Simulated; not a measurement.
Single-point calculation of C$_{2}$H$_{5}$Si$_{2}$ (charge +1)

The run: single-point calculation of C$_{2}$H$_{5}$Si$_{2}$, charge +1. Method and program: RKS wB97M-V/def2-TZVPP.

The geometry comes from this level: PBE0-D4/def2-TZVP.

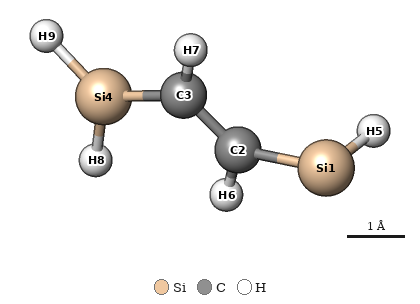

The structure as given in the input (ball-and-stick view, seen at a tilt; atoms are numbered from 1 in the order of the input).

## Input file
```yaml
crystal:
  periodic: [false, false, false]
  atoms:
    - {symbol: Si, position_ang: [0.018458, 1.878145, -1.961108]}
    - {symbol: C, position_ang: [-0.192940, 0.460137, -0.772418]}
    - {symbol: C, position_ang: [0.631053, 0.011069, 0.229529]}
    - {symbol: Si, position_ang: [0.161520, -1.428658, 1.135317]}
    - {symbol: H, position_ang: [-0.925018, 2.739407, -1.142067]}
    - {symbol: H, position_ang: [-1.069487, -0.158271, -1.012148]}
    - {symbol: H, position_ang: [1.531632, 0.558897, 0.496223]}
    - {symbol: H, position_ang: [-1.045709, -2.155172, 0.703262]}
    - {symbol: H, position_ang: [0.890489, -1.905556, 2.323409]}
basis:
  gaussian: {orbitals: def2-TZVPP}
total_charge: 1
hamiltonian: {xc: {name: wB97M-V}}
```

Run as:
```bash
dft run in.yaml --threads 2 --pin off --events-out ev --progress --plain --max-ram 4352MiB
```

## Output
```
Functional definition: wB97M-V
  name "wB97M-V"
  cite "Mardirossian & Head-Gordon, J. Chem. Phys. 144, 214110 (2016) doi:10.1063/1.4952647"
  cite "Becke, J. Chem. Phys. 107, 8554 (1997) doi:10.1063/1.475007"
  cite "Vydrov & Van Voorhis, J. Chem. Phys. 133, 244103 (2010) doi:10.1063/1.3521275"
  # Of w^i u^j: cxij and so on, Table III.
  parameter omega = 0.3/bohr
  parameter cx = 0.15
  parameter cx01 = 1.007
  parameter cx10 = 0.259
  parameter css00 = 0.443
  parameter css04 = -1.437
  parameter css10 = -4.535
  parameter css20 = -3.390
  parameter css43 = 4.278
  parameter cos00 = 1.000
  parameter cos10 = 1.358
  parameter cos20 = 2.924
  parameter cos21 = -8.812
  parameter cos60 = -1.390
  parameter cos61 = 9.142
  parameter b = 6.0
  parameter c = 0.01
  gx(w, u) = 1 - cx + cx01*u + cx10*w
  gss(w, u) = css00 + css04*u^4 + css10*w + css20*w^2 + css43*w^4*u^3
  gos(w, u) = cos00 + cos10*w + (cos20 + cos21*u)*w^2 + (cos60 + cos61*u)*w^6
  exchange = spin_sum(e_x_unif_sr(omega)*gx(b97_w, b97_u_x)) + cx*exact_x_sr(omega) + exact_x_lr(omega)
  correlation = spin_sum(e_c_pw_mod_same_spin*gss(b97_w, b97_u_same))
      + integral(e_c_pw_mod_opposite_spin*gos(b97_w_opposite, b97_u_opposite)) + vv10(b, c)
1237 factors; their error is unknown
287 factors; integrals over basis functions are off by at most 1.4e-5 eV
mean field evaluation 1: about -17877.5295 eV, gradient 9.0e1 eV
mean field evaluation 2: about -17817.9794 eV, gradient 1.6e2 eV
mean field evaluation 4: about -17898.8120 eV, gradient 4.2e0 eV
mean field evaluation 8: about -17898.9431 eV, gradient 1.4e-1 eV
mean field evaluation 16: about -17898.9518 eV, gradient 1.5e-3 eV
mean field -17898.95180573 eV, -657.7743465153 hartree, gradient 8.0e-5 eV, S^2 0.000000; 0 other end points of the search recorded, 0 dependent functions left out
reference -17898.95185998 eV, -657.7743485090 hartree; 22, 22 occupied and 194, 194 virtual orbitals, 1237 factors
Total energy: -17898.95185998 eV, -657.7743485090 hartree
```

## Summary

```json
{"quantity": "outcome", "value": "converged"}
{"quantity": "total energy", "value": "−17898.9519 eV"}
{"quantity": "SCF solution under orbital rotations", "value": "stable"}
{"quantity": "hardware", "value": "2 threads of Intel Xeon, 15 GiB of memory available, shared host"}
{"quantity": "wall time", "value": "7 s (CPU time 13 s)"}
{"quantity": "peak memory", "value": "0.52 GiB"}
```
